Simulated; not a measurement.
# N on a Ge(100) slab cut from the Fd-3m phase: a line through an energy map

One line of a two-coordinate grid on N on a Ge(100) slab cut from the Fd-3m phase (4 atoms of substrate and one adsorbate in a 1 × 1 cell): position of N5 along the first surface vector, from above Ge4 is varied, at position of N5 along the second surface vector, from above Ge4 = 0.125.

Method: DFT PBE, scalar-relativistic, plane waves, PAW.

3 further runs of the same task are left out: 3 set aside as unsound or not needed.

**1. The system as given**

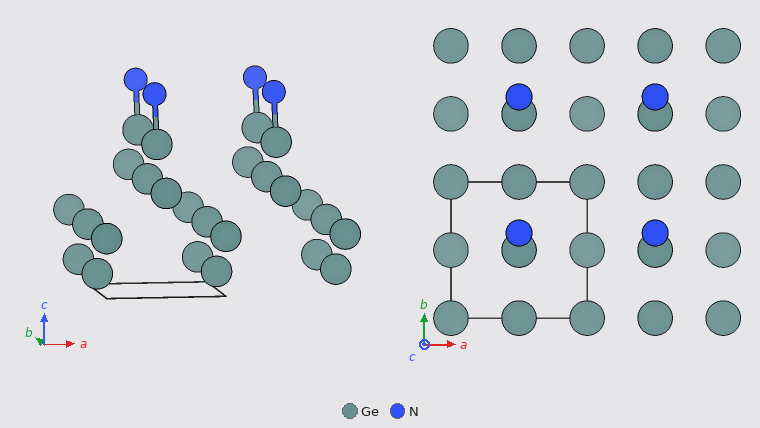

Start, viewed from the side (left, normal up) and from above (right); germanium teal, nitrogen blue; 2×2 surface cells, with atoms on the cell's edges repeated; the outline under the slab is one cell, and the vacuum is left out.

As a file:

```
CELL_PARAMETERS angstrom
4.07405 0.00000 0.00000
0.00000 4.07405 0.00000
0.00000 0.00000 19.85576
ATOMIC_POSITIONS crystal
Ge 0.00000 0.50000 0.20145
Ge 0.00000 0.00000 0.27400
Ge 0.50000 0.00000 0.34937
Ge 0.50000 0.50000 0.42082
N 0.50000 0.62500 0.50376
```

This is the geometry of the first run shown, built on a cell relaxed beforehand with the same method.

**2. The scan**

Atoms count from 1 in the order of the input.

N is moved over the surface cell; relaxed at each place: the height of the adsorbate's atoms; substrate rigid; the origin of the map has the adsorbate above Ge4.

The axes are (1) position of N5 along the first surface vector, from above Ge4: 8 values from 0.000 to 0.875, periodic; (2) position of N5 along the second surface vector, from above Ge4: 8 values from 0.000 to 0.875, periodic.

Relaxed at each point: the height of the adsorbate's atoms; substrate rigid. Points are written as (first, second).

The two vectors of the plane (Å): (4.074, 0.000, 0.000); (0.000, 4.074, 0.000).

**3. The run at (0/8, 1/8) of the map's two axes**

The input, input.yaml:

```yaml
crystal:
  lattice:
    - [4.0740542166, 0.0, 0.0]
    - [0.0, 4.0740542166, 0.0]
    - [0.0, 0.0, 19.855756853]
  atoms:
    - { symbol: Ge, position: [0.0, 0.5, 0.2014529101] }
    - { symbol: Ge, position: [0.0, 0.0, 0.2739958855] }
    - { symbol: Ge, position: [0.5, 0.0, 0.3493666166] }
    - { symbol: Ge, position: [0.5, 0.5, 0.4208228835] }
    - { symbol: "N", position: [0.5, 0.625, 0.5037604879] }
basis:
  ecutwfc: 420
kpoints:
  mp_grid: { grid: [7, 7, 1] }
hamiltonian:
  xc: pbe
  pseudopotentials: { kind: paw, paw: { folder: soft_1 } }
scf:
  occupations: { method: gaussian, width: 0.1 }
output:
  forces: true
  eigenvalues: true
relax:
  adjacent_minimum: "off"
  f_tol: 0.025
  max_steps: 16
  constraints: [{ sites: [0, 1, 2, 3] }, { sites: [4], fix: xy }]
efield:
  axis: 3
  dipole_correction: true
  ramp_width: 0.04
```

Started as:

```console
> dft run input.yaml --threads 2 --pin off --max-ram 6144MiB --backend cpu --events-out ev --progress --plain --runs-dir out
```

Log (excerpt; [...] marks lines left out):

```text
Warning: RAYON_NUM_THREADS=2 ignored (pool sized by the plan → 2); use --threads N
[...]
Pseudopotentials: kind: paw
Pseudopotential: Ge, paw, valence charge 14, recommended cutoff 420 eV (normal), <dir>
Pseudopotential: N, paw, valence charge 5, recommended cutoff 420 eV (normal), <dir>
Functional definition: PBE
[...]
Crystal: 5 atoms, lattice volume = 329.564 Å³
Basis set: ecut = 420 eV, 6467 PW (Γ), exchange–correlation on 60×60×270 points (8 copies of the dense FFT grid, shifted against one another)
Bands: 37, of which v1, the nominal top of the filled ones, is band 31 counted from 1 (30 counted from 0)
Symmetry: 2 space group operations
Space group: Pm (ITA 6), of the structure as read, at distance tolerance 6.9e-5 Å
k-points: 16 of 49 (time reversal used)
[...]
SCF iter   1: F=—  HF=-17562.173174 eV  |F-HF|=—  |Δ(HF+E_count)|=         —  Δρ=5.87e-2  dr2=4.03e1  ethr=3.10e-3  p=-0.000 e·Å  D=-4.05e-7 V/Å  ΔV_dip=0.00 eV  dr2_dipole=1.32e1  V_vac-E_F(+/−)=6.29/6.29 eV  ⟨swp⟩=7.2  Hψ=2515  notcnv=0
[...]
relax step   1: F+E_penalty+E_count = -17558.46701299 eV  Δ(F+E_penalty+E_count) = +0.000e0 eV  max|allowed force component| = 6.403e-1 eV/Å  Δτ_max = 0.0000 Å  (11 SCF iters, dr2 threshold 1.56e-5 eV, accepted)
[...]
relax step   3: F+E_penalty+E_count = -17558.47448805 eV  Δ(F+E_penalty+E_count) = -1.645e-3 eV  max|allowed force component| = 2.188e-2 eV/Å  Δτ_max = 0.0114 Å  (6 SCF iters, dr2 threshold 6.05e-6 eV, accepted)
[...]
relax step   4: F+E_penalty+E_count = -17558.47448849 eV  Δ(F+E_penalty+E_count) = -4.318e-7 eV  max|allowed force component| = 2.267e-2 eV/Å  Δτ_max = 0.0000 Å  (2 SCF iters, accepted)
SCF converged after 2 iterations
Free energy (F): -17558.474488 eV
[...]
E sigma→0 (E₀):  -17558.465359 eV
Entropy (-TS):   -0.018260 eV (-3.652 meV/atom)
Fermi energy:    -2.230854 eV
Dipole field:    D = -0.153639 V/Å  (p = -0.279821 e·Å, saw-weighted, corrected)
Work function:   Φ+ = 8.0395 eV   Φ− = 4.9889 eV
Levels:          The Fermi level and band energies are counted from a zero that moves with the ramp; work functions are not
[...]
--- Forces (eV/Å), atoms counted from 1 ---
  atom   1  Ge     0.00000000    -0.03490750    -0.19561318
  atom   2  Ge     0.00000000     0.01057511     0.38905638
  atom   3  Ge     0.00000000     0.18583722    -0.61741844
  atom   4  Ge     0.00000000    -0.33346124     0.40130002
  atom   5  N      0.00000000     0.17195806     0.02266720
[...]
--- Band table (eV; the first three rows and the last of 16) ---
[...]
--- Relaxed structure (4 steps of the walk, 4 accepted, 0 SCFs on fresh bases) ---
  F+E_penalty+E_count = -17558.47448849 eV   max|allowed force component| = 2.267e-2 eV/Å
  atoms:
    - { symbol: Ge, position: [0.0, 0.5, 0.2014529101] }
    - { symbol: Ge, position: [0.0, 0.0, 0.2739958855] }
    - { symbol: Ge, position: [0.5, 0.0, 0.3493666166] }
    - { symbol: Ge, position: [0.5, 0.5, 0.4208228835] }
    - { symbol: N, position: [0.5, 0.6250000000000001, 0.5025698600886193] }
```

It took 16 s on 2 threads of Intel Xeon 6975P-C (Granite Rapids), shared host; peak memory 0.6 GiB.

Step by step:

```csv
step,energy from step 1 (eV/cell),largest force component (eV/Å)
1,0.0000,0.6403
2,-0.0058,0.3111
3,-0.0075,0.0219
4,-0.0075,0.0227
```

Step 1 is the start.

The cell repeats along c, and a dipole correction in the vacuum removes the field between the copies.

Atoms 1, 2, 3, 4, counted from 1, stay fixed.

Read from this run: work function 8.04 eV (top face), 4.99 eV (bottom face); dipole along +c -0.280 e·Å per cell.

**4. Grid point (1/8, 1/8) of the map's two axes**

Changes to input.yaml since step 3:

```diff
@@ -10,3 +10,3 @@
     - { symbol: Ge, position: [0.5, 0.5, 0.4208228835] }
-    - { symbol: "N", position: [0.5, 0.625, 0.5037604879] }
+    - { symbol: "N", position: [0.625, 0.625, 0.4985408019] }
 basis:
```

Started as:

```console
> dft run input.yaml --threads 2 --pin off --max-ram 6144MiB --backend cpu --events-out ev --progress --plain --runs-dir out
```

Log:

```text
Warning: RAYON_NUM_THREADS=2 ignored (pool sized by the plan → 2); use --threads N
Engine: dft, x86_64-unknown-linux-gnu
[... 4 set-up lines as earlier in the session ...]
  parameter kappa = 0.804
  parameter beta = 0.06672455060314922
  exchange = pbe_x(kappa = kappa, mu = beta*pi^2/3)
  correlation = pbe_c(beta = beta)
Crystal: 5 atoms, lattice volume = 329.564 Å³
Basis set: ecut = 420 eV, 6467 PW (Γ), exchange–correlation on 60×60×270 points (8 copies of the dense FFT grid, shifted against one another)
Bands: 37, of which v1, the nominal top of the filled ones, is band 31 counted from 1 (30 counted from 0)
Symmetry: 1 space group operations
Space group: P1 (ITA 1), of the structure as read, at distance tolerance 6.9e-5 Å
k-points: 25 of 49 (time reversal used)
Non-local potential: Ge, projectors of the file, l = 0: 2, l = 1: 2, l = 2: 3, l = 3: 1
Non-local potential: N, projectors of the file, l = 0: 2, l = 1: 2, l = 2: 1
PAW form: soft (Blöchl's): semilocal exchange-correlation on the pseudo side does not see the compensation charge
PAW one-centre angular grid: Ge, 590 points (default); XC on 64 Gauss nodes
PAW one-centre angular grid: N, 110 points (default); XC on 64 Gauss nodes
Initial density: superposition of atomic densities (neutral atoms: chi_scale 0, normalization atom)
Initial wavefunctions: pseudopotential atomic-orbital guess
Functional: x = pbe(κ = 0.804, μ = 0.2195149727645171), c = pbe(β = 0.06672455060314922)
SCF iter   1: F=—  HF=-17562.242307 eV  |F-HF|=—  |Δ(HF+E_count)|=         —  Δρ=5.89e-2  dr2=3.89e1  ethr=3.10e-3  p=0.000 e·Å  D=8.61e-7 V/Å  ΔV_dip=-0.00 eV  dr2_dipole=1.22e1  V_vac-E_F(+/−)=6.28/6.28 eV  ⟨swp⟩=7.3  Hψ=3940  notcnv=0
efield: sawtooth ramp at fractional position 0.8300 (placed from the atoms, in the widest stretch of the axis that holds none; the zero of the levels goes with the place), width 0.0400; the density the first Hamiltonian is built on has a dipole p = 0.000 e·Å; the dipole correction subtracts the counter field D = 8.61e-7 V/Å, which shifts the + side's vacuum level by -0.00 eV against the − side's; the planar-averaged density in the ramp window peaks in size at 1.1e-6 e/Å³
preconditioner: auto → LDOS  [metal: Δε(μ)=0.045 eV  Ē_g=20.493 eV  σ=0.100 eV  W_gap=0.25  n_scr=48 (ndim 8)  ℏωp=16.0 eV  f_vac=0.580  D(μ)=2.79/eV (n_scr^D=6)  β→1.0]
SCF iter   2: F=—  HF=-17575.358313 eV  |F-HF|=—  |Δ(HF+E_count)|=    1.31e1  Δρ=1.16e-1  dr2=2.25e2  ethr=3.10e-3  p=-0.682 e·Å  D=-3.75e-1 V/Å  ΔV_dip=7.44 eV  dr2_dipole=7.35e1  V_vac-E_F(+/−)=10.76/3.32 eV  ⟨swp⟩=5.0  Hψ=2237  notcnv=0  defer=38  recentre
SCF iter   3: F=—  HF=-17558.975957 eV  |F-HF|=—  |Δ(HF+E_count)|=    1.64e1  Δρ=2.03e-2  dr2=7.43e0  ethr=3.10e-3  p=-0.134 e·Å  D=-7.35e-2 V/Å  ΔV_dip=1.46 eV  dr2_dipole=2.95e0  V_vac-E_F(+/−)=7.21/5.75 eV  ⟨swp⟩=4.1  Hψ=2159  notcnv=0  defer=39
SCF iter   4: F=—  HF=-17558.616331 eV  |F-HF|=—  |Δ(HF+E_count)|=   3.60e-1  Δρ=1.81e-2  dr2=2.32e0  ethr=3.10e-3  p=-0.268 e·Å  D=-1.47e-1 V/Å  ΔV_dip=2.93 eV  dr2_dipole=6.91e-1  V_vac-E_F(+/−)=7.92/5.00 eV  ⟨swp⟩=2.5  Hψ=1249  notcnv=0  defer=39
SCF iter   5: F=—  HF=-17558.566207 eV  |F-HF|=—  |Δ(HF+E_count)|=   5.01e-2  Δρ=1.17e-2  dr2=3.79e-1  ethr=3.10e-3  p=-0.249 e·Å  D=-1.36e-1 V/Å  ΔV_dip=2.71 eV  dr2_dipole=7.32e-2  V_vac-E_F(+/−)=7.92/5.21 eV  ⟨swp⟩=2.0  Hψ=1277  notcnv=0  defer=39
SCF iter   6: F=—  HF=-17558.557394 eV  |F-HF|=—  |Δ(HF+E_count)|=   8.81e-3  Δρ=1.21e-2  dr2=1.05e0  ethr=6.21e-4  p=-0.251 e·Å  D=-1.38e-1 V/Å  ΔV_dip=2.74 eV  dr2_dipole=3.76e-1  V_vac-E_F(+/−)=7.92/5.18 eV  ⟨swp⟩=2.2  Hψ=1171  notcnv=0  defer=37  recentre
SCF iter   7: F=—  HF=-17558.507934 eV  |F-HF|=—  |Δ(HF+E_count)|=   4.95e-2  Δρ=2.40e-3  dr2=1.16e-2  ethr=6.21e-4  p=-0.269 e·Å  D=-1.48e-1 V/Å  ΔV_dip=2.93 eV  dr2_dipole=1.45e-4  V_vac-E_F(+/−)=7.98/5.04 eV  ⟨swp⟩=1.5  Hψ=1038  notcnv=0  defer=37
SCF iter   8: F=—  HF=-17558.505234 eV  |F-HF|=—  |Δ(HF+E_count)|=   2.70e-3  Δρ=3.76e-4  dr2=2.03e-3  ethr=1.89e-5  p=-0.273 e·Å  D=-1.50e-1 V/Å  ΔV_dip=2.97 eV  dr2_dipole=4.79e-4  V_vac-E_F(+/−)=7.97/5.00 eV  ⟨swp⟩=2.0  Hψ=1166  notcnv=0  defer=37
SCF iter   9: F=—  HF=-17558.505109 eV  |F-HF|=—  |Δ(HF+E_count)|=   1.25e-4  Δρ=1.01e-4  dr2=7.13e-5  ethr=3.33e-6  p=-0.273 e·Å  D=-1.50e-1 V/Å  ΔV_dip=2.97 eV  dr2_dipole=5.73e-6  V_vac-E_F(+/−)=7.97/4.99 eV  ⟨swp⟩=1.0  Hψ=893  notcnv=0  defer=37
SCF iter  10: F=—  HF=-17558.505126 eV  |F-HF|=—  |Δ(HF+E_count)|=   1.62e-5  Δρ=1.66e-4  dr2=4.24e-4  ethr=2.56e-8  p=-0.273 e·Å  D=-1.50e-1 V/Å  ΔV_dip=2.98 eV  dr2_dipole=1.49e-4  V_vac-E_F(+/−)=7.96/4.98 eV  ⟨swp⟩=14.0  Hψ=5229  notcnv=0
SCF iter  11: F=-17558.505112 eV  HF=-17558.505112 eV  |F-HF|=5.56e-7  |Δ(HF+E_count)|=   1.32e-5  Δρ=1.68e-5  dr2=2.04e-6  ethr=2.56e-8  p=-0.273 e·Å  D=-1.50e-1 V/Å  ΔV_dip=2.98 eV  dr2_dipole=4.46e-8  V_vac-E_F(+/−)=7.96/4.98 eV  ⟨swp⟩=5.6  Hψ=3447  notcnv=0
SCF 1 converged in 11 iterations: F = -17558.505112 eV  dr2 = 2.04e-6
relax step   1: F+E_penalty+E_count = -17558.50511191 eV  Δ(F+E_penalty+E_count) = +0.000e0 eV  max|allowed force component| = 9.684e-4 eV/Å  Δτ_max = 0.0000 Å  (11 SCF iters, dr2 threshold 1.56e-5 eV, accepted)
Initial density: handed on by an earlier stage of this run
Initial wavefunctions: those handed on with the density
iter 1 solved again at ethr=3.33e-9 eV; its pass at ethr=3.10e-3 eV (dr2=2.03e-6 eV) is discarded
SCF iter   1: F=—  HF=-17558.505127 eV  |F-HF|=—  |Δ(HF+E_count)|=         —  Δρ=1.68e-5  dr2=2.02e-6  ethr=3.33e-9  p=-0.273 e·Å  D=-1.50e-1 V/Å  ΔV_dip=2.98 eV  dr2_dipole=4.30e-8  V_vac-E_F(+/−)=7.96/4.98 eV  ⟨swp⟩=1.0  Hψ=2450  notcnv=0
efield: sawtooth ramp at fractional position 0.8300 (handed on by an earlier solve), width 0.0400; the density the first Hamiltonian is built on has a dipole p = -0.273 e·Å; the dipole correction subtracts the counter field D = -1.50e-1 V/Å, which shifts the + side's vacuum level by +2.98 eV against the − side's; the planar-averaged density in the ramp window peaks in size at 1.4e-6 e/Å³
preconditioner: auto → LDOS  [metal: Δε(μ)=0.013 eV  Ē_g=20.409 eV  σ=0.100 eV  W_gap=0.07  n_scr=48 (ndim 8)  ℏωp=16.0 eV  f_vac=0.596  D(μ)=3.59/eV (n_scr^D=8)  β→1.0]
SCF iter   2: F=—  HF=-17558.505113 eV  |F-HF|=—  |Δ(HF+E_count)|=   1.44e-5  Δρ=1.34e-5  dr2=1.18e-6  ethr=3.32e-9  p=-0.273 e·Å  D=-1.50e-1 V/Å  ΔV_dip=2.98 eV  dr2_dipole=2.03e-7  V_vac-E_F(+/−)=7.96/4.98 eV  ⟨swp⟩=2.0  Hψ=1583  notcnv=0
SCF iter   3: F=—  HF=-17558.505113 eV  |F-HF|=—  |Δ(HF+E_count)|=   5.07e-7  Δρ=4.52e-6  dr2=2.09e-7  ethr=1.94e-9  p=-0.273 e·Å  D=-1.50e-1 V/Å  ΔV_dip=2.98 eV  dr2_dipole=2.71e-9  V_vac-E_F(+/−)=7.96/4.98 eV  ⟨swp⟩=2.0  Hψ=1147  notcnv=0
SCF iter   4: F=-17558.505113 eV  HF=-17558.505113 eV  |F-HF|=4.45e-9  |Δ(HF+E_count)|=   7.08e-8  Δρ=1.22e-6  dr2=1.12e-8  ethr=1.64e-10  p=-0.273 e·Å  D=-1.50e-1 V/Å  ΔV_dip=2.98 eV  dr2_dipole=1.84e-10  V_vac-E_F(+/−)=7.96/4.98 eV  ⟨swp⟩=5.9  Hψ=3118  notcnv=0
SCF 2 converged in 4 iterations: F = -17558.505113 eV  dr2 = 1.12e-8
relax step   2: F+E_penalty+E_count = -17558.50511348 eV  Δ(F+E_penalty+E_count) = -1.571e-6 eV  max|allowed force component| = 2.374e-3 eV/Å  Δτ_max = 0.0000 Å  (4 SCF iters, accepted)
SCF converged after 4 iterations
Free energy (F): -17558.505113 eV
Harris-Foulkes:  -17558.505113 eV  (|F-HF|=4.45e-9)
Internal energy: -17558.487156 eV  (E = F + TS)
E sigma→0 (E₀):  -17558.496135 eV
Entropy (-TS):   -0.017958 eV (-3.592 meV/atom)
Fermi energy:    -2.195733 eV
Dipole field:    D = -0.150041 V/Å  (p = -0.273268 e·Å, saw-weighted, corrected)
Work function:   Φ+ = 7.9593 eV   Φ− = 4.9800 eV
Levels:          The Fermi level and band energies are counted from a zero that moves with the ramp; work functions are not
--- Per-component energies (eV) ---
  E_band       = -1198.046405
  E_kinetic    = 484.866358
  E_local      = -40028.338425  (includes V_loc(G=0)·N_el)
  E_nonlocal   = 900.421516
  E_hartree    = 19472.216771
  E_xc         = -340.493620
  E_vxc        = -327.416416  (∫ρ·V_xc dr)
  E_paw        = -8170.560025  (= ΣΔE_a)
  E_vpaw       = -1167.820139  (= ΣTr[D̂ρ^β])
  E_aug_tail   = 0.000827  (compensation charges beyond the density's cutoff)
  E_efield     = 0.020501  (sawtooth field / dipole correction)
  E_vefield    = -4.183981  (∫n·V_field dr)
  E_ewald      = 10123.378941
  E_smearing   = -0.017958  (= −TS)
  E_closure    = -0.000000  (closes the sum)
  Σ components = -17558.505113   (vs F -17558.505113, Δ=0.00e0)
--- Forces (eV/Å), atoms counted from 1 ---
  atom   1  Ge     0.02856303    -0.03515394    -0.19193974
  atom   2  Ge    -0.05330360     0.01409092     0.38756266
  atom   3  Ge    -0.07633457     0.18214804    -0.63055087
  atom   4  Ge    -0.02675564    -0.33071296     0.43729902
  atom   5  N      0.12784760     0.16963130    -0.00237391
  max |Σ_I F_I| component: 1.68e-5 eV/Å
--- Band table (eV; the first three rows and the last of 25) ---
  k-point 0: bands = ["-26.6788", "-26.6557", "-26.6299", "-26.5963", "-26.5883", "-26.4262", "-26.3809", "-26.3676", "-26.3621", "-26.2986", "-26.1540", "-26.1517", "-26.1419", "-26.1074", "-26.1054", "-26.0711", "-26.0617", "-26.0542", "-25.9774", "-25.9604", "-15.4915", "-13.1161", "-11.0018", "-7.7962", "-4.8596", "-4.1553", "-3.7460", "-3.0132", "-2.5950", "-2.5262", "-1.5089", "-0.6163", "-0.3505", "-0.1746", "-0.0537", "1.5435", "2.4279"]
  k-point 1: bands = ["-26.6798", "-26.6543", "-26.6303", "-26.5960", "-26.5882", "-26.4280", "-26.3809", "-26.3682", "-26.3608", "-26.2935", "-26.1537", "-26.1517", "-26.1437", "-26.1139", "-26.1074", "-26.0666", "-26.0587", "-26.0541", "-25.9778", "-25.9602", "-15.4620", "-12.9840", "-10.8499", "-8.0265", "-5.4745", "-4.5992", "-3.6360", "-3.3248", "-2.8676", "-2.5138", "-1.5553", "-0.4867", "-0.2020", "0.7015", "1.0004", "1.6289", "2.0220"]
  k-point 2: bands = ["-26.6795", "-26.6540", "-26.6313", "-26.5952", "-26.5881", "-26.4318", "-26.3807", "-26.3698", "-26.3540", "-26.2887", "-26.1584", "-26.1516", "-26.1466", "-26.1151", "-26.1086", "-26.0643", "-26.0554", "-26.0521", "-25.9783", "-25.9604", "-15.3953", "-12.6161", "-10.4154", "-8.7270", "-6.8328", "-4.9290", "-3.5803", "-3.3298", "-3.1871", "-2.4861", "-1.6854", "-0.5231", "-0.0054", "0.8275", "1.5611", "2.6387", "2.9865"]
  k-point 24: bands = ["-26.6810", "-26.6531", "-26.6212", "-26.5967", "-26.5889", "-26.4241", "-26.3820", "-26.3691", "-26.3594", "-26.2939", "-26.1710", "-26.1470", "-26.1436", "-26.1104", "-26.1070", "-26.0621", "-26.0581", "-26.0546", "-25.9777", "-25.9599", "-15.3725", "-11.8867", "-11.2409", "-7.7808", "-7.0952", "-4.6163", "-4.3741", "-3.7207", "-3.3545", "-2.6224", "-2.3814", "-1.5552", "-0.1338", "0.8953", "1.5469", "2.3690", "2.8734"]
--- Relaxed structure (2 steps of the walk, 2 accepted, 0 SCFs on fresh bases) ---
  F+E_penalty+E_count = -17558.50511348 eV   max|allowed force component| = 2.374e-3 eV/Å
  atoms:
    - { symbol: Ge, position: [0.0, 0.5, 0.2014529101] }
    - { symbol: Ge, position: [0.0, 0.0, 0.2739958855] }
    - { symbol: Ge, position: [0.5, 0.0, 0.3493666166] }
    - { symbol: Ge, position: [0.5, 0.5, 0.4208228835] }
    - { symbol: N, position: [0.6250000000000001, 0.6250000000000001, 0.4985408019] }
```

Run time: 14 s. Hardware: 2 threads of Intel Xeon 6975P-C (Granite Rapids), shared host; peak memory 0.66 GiB.

Step by step:

| step | E - E(step 1) (eV/cell) | largest force component (eV/Å) |
| --- | --- | --- |
| 1 | 0.0000 | 0.0010 |
| 2 | 0.0000 | 0.0024 |

Step 1 is the start.

From the log: work function 7.96 eV (top face), 4.98 eV (bottom face); dipole along +c -0.273 e·Å per cell.

**5. Point (2/8, 1/8) of the map's two axes**

Changes to input.yaml since step 4:

```diff
@@ -10,3 +10,3 @@
     - { symbol: Ge, position: [0.5, 0.5, 0.4208228835] }
-    - { symbol: "N", position: [0.625, 0.625, 0.4985408019] }
+    - { symbol: "N", position: [0.75, 0.625, 0.4860052985] }
 basis:
```

Started as:

```console
> dft run input.yaml --threads 2 --pin off --max-ram 6144MiB --backend cpu --events-out ev --progress --plain --runs-dir out
```

Log (excerpt; [...] marks lines left out):

```text
Warning: RAYON_NUM_THREADS=2 ignored (pool sized by the plan → 2); use --threads N
[...]
[... 4 set-up lines as earlier in the session ...]
[...]
Crystal: 5 atoms, lattice volume = 329.564 Å³
Basis set: ecut = 420 eV, 6467 PW (Γ), exchange–correlation on 60×60×270 points (8 copies of the dense FFT grid, shifted against one another)
Bands: 37, of which v1, the nominal top of the filled ones, is band 31 counted from 1 (30 counted from 0)
[... 2 set-up lines as earlier in the session ...]
k-points: 25 of 49 (time reversal used)
[...]
Work function:   Φ+ = 7.6315 eV   Φ− = 4.9500 eV
Levels:          The Fermi level and band energies are counted from a zero that moves with the ramp; work functions are not
[...]
--- Forces (eV/Å), atoms counted from 1 ---
  atom   1  Ge     0.06197083    -0.04159103    -0.17670769
  atom   2  Ge    -0.11197863     0.03597194     0.38471443
  atom   3  Ge    -0.14357976     0.16320147    -0.67050891
  atom   4  Ge    -0.22944053    -0.34774303     0.45170445
  atom   5  N      0.42303600     0.19015411     0.01080349
[...]
--- Band table (eV; the first three rows and the last of 25) ---
[...]
--- Relaxed structure (4 steps of the walk, 4 accepted, 0 SCFs on fresh bases) ---
  F+E_penalty+E_count = -17558.63035022 eV   max|allowed force component| = 1.080e-2 eV/Å
  atoms:
    - { symbol: Ge, position: [0.0, 0.5, 0.2014529101] }
    - { symbol: Ge, position: [0.0, 0.0, 0.2739958855] }
    - { symbol: Ge, position: [0.5, 0.0, 0.3493666166] }
    - { symbol: Ge, position: [0.5, 0.5, 0.4208228835] }
    - { symbol: N, position: [0.75, 0.6250000000000001, 0.4848424192143348] }
```

It took 23 s on 2 threads of Intel Xeon 6975P-C (Granite Rapids), shared host; peak memory 0.66 GiB.

Relaxation path:

```csv
step,E - E(step 1) (eV/cell),largest force component (eV/Å)
1,0.0000,0.3891
2,-0.0035,0.1870
3,-0.0044,0.0103
4,-0.0044,0.0108
```

Step 1 is the start.

From the log: work function 7.63 eV (top face), 4.95 eV (bottom face); dipole along +c -0.246 e·Å per cell.

(Continued in part 2 of 2.)
